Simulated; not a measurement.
# SrCuO₂: zone-centre modes as displacements

SrCuO₂ in the orthorhombic space group Cmcm; a = 3.520 Å, b = 15.889 Å and c = 3.855 Å. The arrows show how the atoms move in three of the vibrations at the zone centre; half a period later all arrows turn round. Modes computed with LDA by linear response (a plane-wave cutoff of 420 eV and 12 × 12 × 12 k-points), at the computed lattice constants.

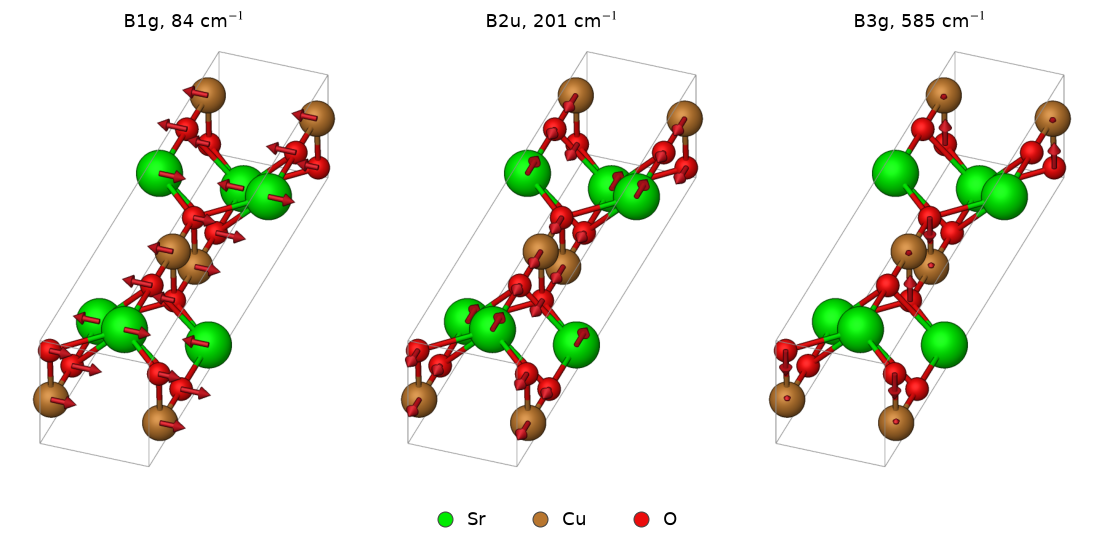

- The B1g mode at 84 cm⁻¹: Sr has 49 % of the kinetic energy.
- The B2u mode at 201 cm⁻¹: Sr has 52 % of the kinetic energy.
- The B3g mode at 585 cm⁻¹: the Sr atoms stay at rest and the Cu atoms and the O atoms move.

The run (DFPT phonons, LDA, SrCuO2, 8 atoms, k-mesh 12×12×12, cutoff 420 eV) took 16 s on 1 × NVIDIA GB200 (shared by up to 2 runs) with 16 threads of Arm Neoverse V2, shared host.
